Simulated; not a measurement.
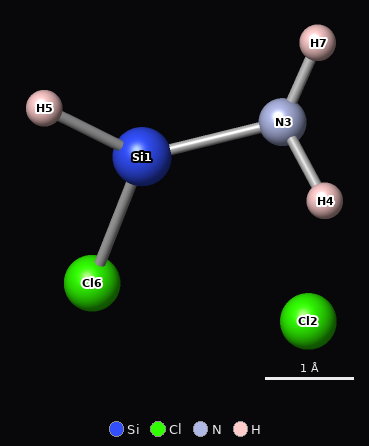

Fig. 1: The starting structure (ball-and-stick view, seen at a tilt; atoms are numbered from 1 in the order of the input). Bond lengths as drawn: Cl–Si 1.96 Å, H–N 1.01 to 1.19 Å, H–Si 1.45 Å and N–Si 1.65 Å.

## Run report: SiNH$_{3}$Cl$_{2}$, geometry relaxation

The run: geometry relaxation of SiNH$_{3}$Cl$_{2}$. Method and program: RKS PBE0-D4/def2-SVP.

The input holds or restrains some coordinates. Figures and captions count atoms from 1; the log counts them from 0 in places.

The input:
```yaml
crystal:
  periodic: [false, false, false]
  atoms:
    - {symbol: Si, position_ang: [-0.001900, 0.517700, 0.757100]}
    - {symbol: Cl, position_ang: [0.916200, -2.021000, -0.764100]}
    - {symbol: N, position_ang: [-0.506000, 0.354900, -0.805300]}
    - {symbol: H, position_ang: [-0.068600, -0.703800, -1.110800]}
    - {symbol: H, position_ang: [1.049200, 1.336200, 1.328600]}
    - {symbol: Cl, position_ang: [-0.928900, -0.536500, 2.127700]}
    - {symbol: H, position_ang: [-0.459900, 1.052500, -1.533200]}
basis:
  gaussian: {orbitals: def2-SVP}
hamiltonian: {xc: pbe0, dispersion: d4}
relax: {f_tol: 0.04, max_steps: 150, escape_saddle: false, constraints: [{distance: [1, 3]}, {distance: [0, 1]}, {distance: [2, 3]}]}
```

Hardware: 4 threads of AMD EPYC, 180 GiB of memory available, shared host.

Launched with:
```bash
dft run in.yaml --threads 4 --pin off --events-out ev --progress --plain --max-ram 9574MiB
```

Log:
```
Functional definition: PBE0
  name "PBE0"
  cite "Adamo & Barone, J. Chem. Phys. 110, 6158 (1999) doi:10.1063/1.478522"
  cite "Perdew, Burke & Ernzerhof, Phys. Rev. Lett. 77, 3865 (1996) doi:10.1103/PhysRevLett.77.3865"
  parent pbe
  parameter a = 0.25
  parameter kappa = 0.804
  parameter beta = 0.06672455060314922
  exchange = (1 - a)*pbe_x(kappa = kappa, mu = beta*pi^2/3) + a*exact_x
  correlation = pbe_c(beta = beta)
840 factors; integrals over basis functions are off by at most 2.8e-4 eV
mean field evaluation 1: about -34431.1874 eV, gradient 5.3e1 eV
mean field evaluation 2: about -34405.9109 eV, gradient 1.0e2 eV
mean field evaluation 4: about -34437.2180 eV, gradient 4.0e0 eV
mean field evaluation 8: about -34437.2718 eV, gradient 3.9e-1 eV
mean field evaluation 16: about -34437.2722 eV, gradient 3.1e-5 eV
mean field -34437.27223285 eV, -1265.5464121359 hartree, gradient 3.1e-5 eV, S^2 0.000000; 0 other end points of the search recorded, 0 dependent functions left out
the calculation of the forces begins
reference -34437.27225453 eV, -1265.5464129327 hartree; 29, 29 occupied and 54, 54 virtual orbitals, 840 factors
relax step   1: F+E_penalty+E_count = -34437.43821162 eV  Δ(F+E_penalty+E_count) = +0.000e0 eV  max|allowed force component| = 1.307e0 eV/Å  Δτ_max = 0.0000 Å  (29 SCF iters, accepted)
  distance Cl 1 - H 3 held at 1.680788 Å   reaction = -8.3599e-1 eV/Å
  distance Si 0 - Cl 1 held at 3.098702 Å   reaction = +1.5311e0 eV/Å
  distance N 2 - H 3 held at 1.185536 Å   reaction = -1.1512e-1 eV/Å
these checks for a lower state are left out or cut short: starts, cluster_reference, orbital_swaps, neighbouring_geometries, increment
840 factors; integrals over basis functions are off by at most 3.3e-4 eV
mean field -34437.37539624 eV, -1265.5502033204 hartree, gradient 2.6e-5 eV, S^2 0.000000; 0 other end points of the search recorded, 0 dependent functions left out
the calculation of the forces begins
reference -34437.37541792 eV, -1265.5502041172 hartree; 29, 29 occupied and 54, 54 virtual orbitals, 840 factors
relax step   2: F+E_penalty+E_count = -34437.53801056 eV  Δ(F+E_penalty+E_count) = -9.980e-2 eV  max|allowed force component| = 1.989e-1 eV/Å  Δτ_max = 0.1030 Å  (31 SCF iters, accepted)
  distance Cl 1 - H 3 held at 1.680788 Å   reaction = -6.8188e-1 eV/Å
  distance Si 0 - Cl 1 held at 3.098702 Å   reaction = +1.0546e0 eV/Å
  distance N 2 - H 3 held at 1.185536 Å   reaction = +1.3250e-1 eV/Å
these checks for a lower state are left out or cut short: starts, cluster_reference, orbital_swaps, neighbouring_geometries, increment
840 factors; integrals over basis functions are off by at most 3.4e-4 eV
mean field evaluation 32: about -34437.3820 eV, gradient 2.1e-5 eV
mean field -34437.38195918 eV, -1265.5504445040 hartree, gradient 2.1e-5 eV, S^2 0.000000; 0 other end points of the search recorded, 0 dependent functions left out
the calculation of the forces begins
reference -34437.38198084 eV, -1265.5504452999 hartree; 29, 29 occupied and 54, 54 virtual orbitals, 840 factors
relax step   3: F+E_penalty+E_count = -34437.54506810 eV  Δ(F+E_penalty+E_count) = -7.058e-3 eV  max|allowed force component| = 8.085e-2 eV/Å  Δτ_max = 0.0363 Å  (30 SCF iters, accepted)
  distance Cl 1 - H 3 held at 1.680788 Å   reaction = -6.3474e-1 eV/Å
  distance Si 0 - Cl 1 held at 3.098702 Å   reaction = +1.0244e0 eV/Å
  distance N 2 - H 3 held at 1.185536 Å   reaction = +1.0083e-1 eV/Å
these checks for a lower state are left out or cut short: starts, cluster_reference, orbital_swaps, neighbouring_geometries, increment
840 factors; integrals over basis functions are off by at most 3.3e-4 eV
mean field -34437.38651234 eV, -1265.5506118294 hartree, gradient 2.3e-5 eV, S^2 0.000000; 0 other end points of the search recorded, 0 dependent functions left out
the calculation of the forces begins
reference -34437.38653394 eV, -1265.5506126235 hartree; 29, 29 occupied and 54, 54 virtual orbitals, 840 factors
relax step   4: F+E_penalty+E_count = -34437.54999491 eV  Δ(F+E_penalty+E_count) = -4.927e-3 eV  max|allowed force component| = 6.149e-2 eV/Å  Δτ_max = 0.0647 Å  (32 SCF iters, accepted)
  distance Cl 1 - H 3 held at 1.680788 Å   reaction = -6.2984e-1 eV/Å
  distance Si 0 - Cl 1 held at 3.098702 Å   reaction = +9.7837e-1 eV/Å
  distance N 2 - H 3 held at 1.185536 Å   reaction = +7.7473e-2 eV/Å
these checks for a lower state are left out or cut short: starts, cluster_reference, orbital_swaps, neighbouring_geometries, increment
840 factors; integrals over basis functions are off by at most 3.3e-4 eV
mean field -34437.38848259 eV, -1265.5506842349 hartree, gradient 2.1e-5 eV, S^2 0.000000; 0 other end points of the search recorded, 0 dependent functions left out
the calculation of the forces begins
reference -34437.38850421 eV, -1265.5506850294 hartree; 29, 29 occupied and 54, 54 virtual orbitals, 840 factors
relax step   5: F+E_penalty+E_count = -34437.55199199 eV  Δ(F+E_penalty+E_count) = -1.997e-3 eV  max|allowed force component| = 3.393e-2 eV/Å  Δτ_max = 0.0244 Å  (30 SCF iters, accepted)
  distance Cl 1 - H 3 held at 1.680788 Å   reaction = -6.2683e-1 eV/Å
  distance Si 0 - Cl 1 held at 3.098702 Å   reaction = +9.6669e-1 eV/Å
  distance N 2 - H 3 held at 1.185536 Å   reaction = +4.6206e-2 eV/Å
840 factors; integrals over basis functions are off by at most 3.3e-4 eV
mean field evaluation 64: about -34437.3885 eV, gradient 2.3e-5 eV
```

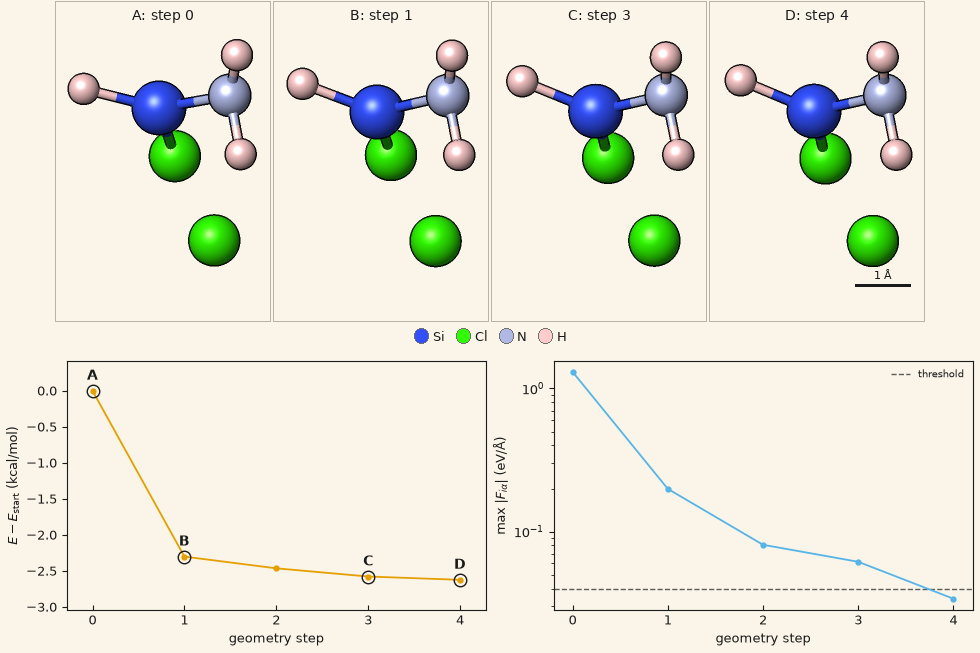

Fig. 2: Frames of the restrained relaxation (ball-and-stick view, seen at a tilt) above the curves, on which the letters mark them (the first geometry is step 0 here and step 1 in the log).

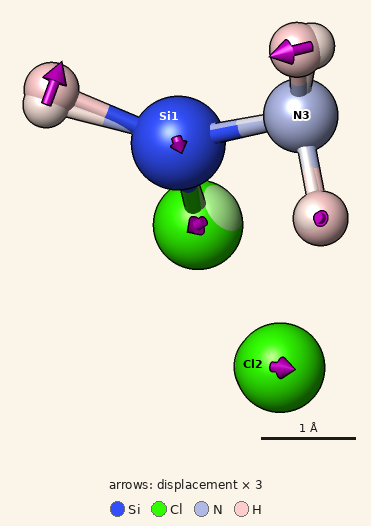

Fig. 3: Start (faint) and end (solid) with the displacements as pink arrows, magnified 3 times (ball-and-stick view, seen at a tilt). The two geometries are laid on each other by the best rigid fit. Over 4 geometry steps the energy falls by 2.62 kcal/mol. The largest force component goes from 1.3 to 0.034 eV/Å. The largest moves after the best rigid fit, 0.17 Å, are those of H5 and H7. By element the largest moves are H 0.17 Å, Cl 0.10 Å, Si 0.07 Å, N 0.02 Å. Among the contacts that change: Si1–Cl6 1.962 → 2.011 Å, Si1–H5 1.450 → 1.478 Å, N3–H7 1.009 → 1.017 Å, Si1–N3 1.650 → 1.643 Å. Among the angles that change: Si1–N3–H7 126.9° → 120.5°, N3–Si1–H5 130.6° → 127.1°, Si1–N3–H4 102.7° → 99.5°. (Atoms are counted from 1 in the order of the input.)

```
mean field -34437.38848259 eV, -1265.5506842349 hartree, gradient 2.1e-5 eV, S^2 0.000000; 1 other end points of the search recorded, 0 dependent functions left out
the calculation of the forces begins
reference -34437.38850421 eV, -1265.5506850294 hartree; 29, 29 occupied and 54, 54 virtual orbitals, 840 factors
Total energy: -34437.55201361 eV, -1265.5566938891 hartree
Atom 0 at     0.013572     0.456024     0.737511 Å, force     0.237513    -0.810165    -0.475409 eV/Å
Atom 1 at     0.883666    -2.057104    -0.852797 Å, force     0.096114     0.289023     0.576955 eV/Å
Atom 2 at    -0.526393     0.350515    -0.810836 Å, force     0.039029    -0.035445     0.015242 eV/Å
Atom 3 at    -0.116745    -0.727027    -1.087577 Å, force    -0.391128     0.542399    -0.079443 eV/Å
Atom 4 at     0.943958     1.462774     1.290271 Å, force    -0.006329     0.004037    -0.003066 eV/Å
Atom 5 at    -0.901554    -0.558378     2.212530 Å, force     0.020253     0.012552    -0.008114 eV/Å
Atom 6 at    -0.296405     1.073197    -1.489102 Å, force     0.004547    -0.002401    -0.026164 eV/Å
Dipole moment:    -0.158316     1.199545     0.468800 e Å
```

Trajectory as extended XYZ (Å, eV, eV/Å), 5 frames, from step=1 to step=5:
```
7
Properties=species:S:1:pos:R:3:forces:R:3 step=1 energy=-34437.43821
Si   -0.0019    0.5177    0.7571    0.4697  -1.1527  -2.0589
Cl    0.9162   -2.0210   -0.7641    0.1237   0.2387   0.4313
N    -0.5060    0.3549   -0.8053   -0.0235   0.0950   0.2237
H    -0.0686   -0.7038   -1.1108   -0.3487   0.4746   0.3482
H     1.0492    1.3362    1.3286    0.2607   0.5246   0.1882
Cl   -0.9289   -0.5365    2.1277   -0.5891  -0.4990   0.9905
H    -0.4599    1.0525   -1.5332    0.1072   0.3190  -0.1229
7
Properties=species:S:1:pos:R:3:forces:R:3 step=2 energy=-34437.53801
Si    0.0368    0.4492    0.7451    0.1017  -0.8361  -0.6734
Cl    0.9200   -2.0476   -0.8635    0.0888   0.2932   0.6632
N    -0.5024    0.3510   -0.8063    0.0313  -0.1493   0.0754
H    -0.0898   -0.7234   -1.0909   -0.4307   0.6698  -0.0529
H     0.9947    1.4172    1.3240   -0.0154  -0.0210  -0.0313
Cl   -0.9596   -0.5113    2.2145    0.1287   0.0264  -0.0875
H    -0.3997    1.0650   -1.5229    0.0957   0.0171   0.1065
7
Properties=species:S:1:pos:R:3:forces:R:3 step=3 energy=-34437.54507
Si    0.0204    0.4567    0.7412    0.2541  -0.8190  -0.5682
Cl    0.9038   -2.0521   -0.8486    0.0754   0.3154   0.6216
N    -0.5064    0.3573   -0.8110   -0.0097  -0.1374   0.0307
H    -0.0933   -0.7197   -1.0847   -0.4124   0.5851  -0.0876
H     0.9808    1.4244    1.3148   -0.0310   0.0073  -0.0215
Cl   -0.9328   -0.5359    2.2123    0.0518   0.0233  -0.0560
H    -0.3723    1.0693   -1.5240    0.0718   0.0252   0.0809
7
Properties=species:S:1:pos:R:3:forces:R:3 step=4 energy=-34437.55000
Si    0.0174    0.4569    0.7432    0.2273  -0.7959  -0.5548
Cl    0.8973   -2.0448   -0.8596    0.0848   0.2648   0.5948
N    -0.5203    0.3562   -0.8038   -0.0356  -0.1019  -0.0381
H    -0.1244   -0.7278   -1.0754   -0.3661   0.5747  -0.0968
H     0.9578    1.4507    1.2926    0.0288   0.0427   0.0489
Cl   -0.9169   -0.5534    2.2084    0.0324   0.0053   0.0068
H    -0.3107    1.0622   -1.5055    0.0284   0.0103   0.0392
7
Properties=species:S:1:pos:R:3:forces:R:3 step=5 energy=-34437.55199
Si    0.0136    0.4560    0.7375    0.2375  -0.8102  -0.4754
Cl    0.8837   -2.0571   -0.8528    0.0961   0.2890   0.5770
N    -0.5264    0.3505   -0.8108    0.0390  -0.0354   0.0152
H    -0.1167   -0.7270   -1.0876   -0.3911   0.5424  -0.0794
H     0.9440    1.4628    1.2903   -0.0063   0.0040  -0.0031
Cl   -0.9016   -0.5584    2.2125    0.0203   0.0126  -0.0081
H    -0.2964    1.0732   -1.4891    0.0045  -0.0024  -0.0262
```

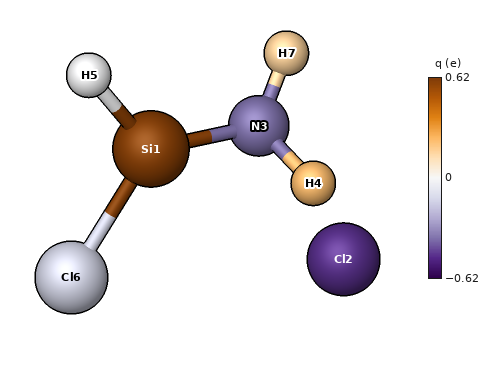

Fig. 4: Mulliken charges, as the colour of each atom (ball-and-stick view, seen at a tilt; atoms are numbered from 1 in the order of the input). By element: Si +0.59, Cl −0.48 to −0.12, N −0.37 and H −0.01 to +0.23 e.

Key numbers:

```csv
quantity,value
outcome,converged under the restraints of the input
total energy,−34437.5520 eV
mean-field energy,−34437.3885 eV
dispersion energy,−0.1635 eV
SCF solution under orbital rotations,stable
"largest force (length of the vector) at the end, held atoms and coordinates included",0.969 eV/Å
dipole moment,6.23 D
wall time,22 s (CPU time 45 s)
peak memory,0.18 GiB
```
